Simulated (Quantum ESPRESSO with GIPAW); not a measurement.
# ¹¹³Cd powder pattern of CdS at rest

Greenockite (CdS) in the hexagonal space group P6₃mc. GIPAW with PBEsol, as programmed for Quantum ESPRESSO, gave the shielding tensors, after the atoms had been relaxed in the given cell. The plot shows what the Cd site would give in a powder that doesn't spin, from the shielding tensor alone; couplings to other nuclei are left out, and 0.66 ppm of broadening is added. No reference line is used, so all values count from the isotropic shift.

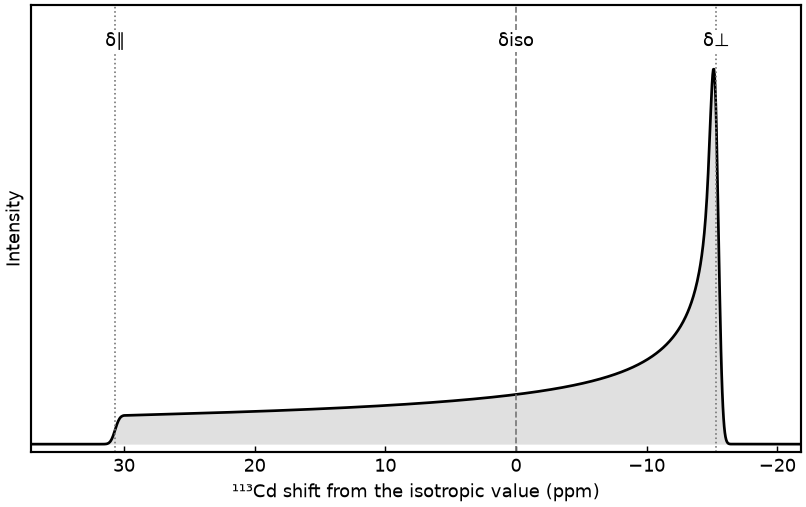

Each Cd atom has four S at 2.54 Å. Two of the three principal shifts coincide, so the pattern has one high edge at δ⊥ = −15.3 ppm, where the field lies across the unique axis, and runs out at δ∥ = 30.7 ppm, where it lies along it. Far more crystallites have the axis across the field than along it, which is why the edge at δ⊥ is the high one. The span is 46.0 ppm. Fast spinning at the magic angle would gather all this into one line at zero, the mean of the three.

Values given without a source come from calculations.

Wall times in the study that this comes from, which may hold more runs than are used here (PBEsol, CdS, 4 atoms, k-mesh 12×12×7, cutoff 55 Ry), all on 4 MPI ranks of Arm Neoverse V2, shared host:

| program | run | wall time |
| --- | --- | --- |
| Quantum ESPRESSO's pw.x | SCF | 96 s |
| Quantum ESPRESSO's gipaw.x | NMR shieldings | 16 min |

Each time is that of one step. Some steps read the files of earlier runs, which need not all be listed here.

[This study's Quantum ESPRESSO runs used a patched development version (8.0dev).]
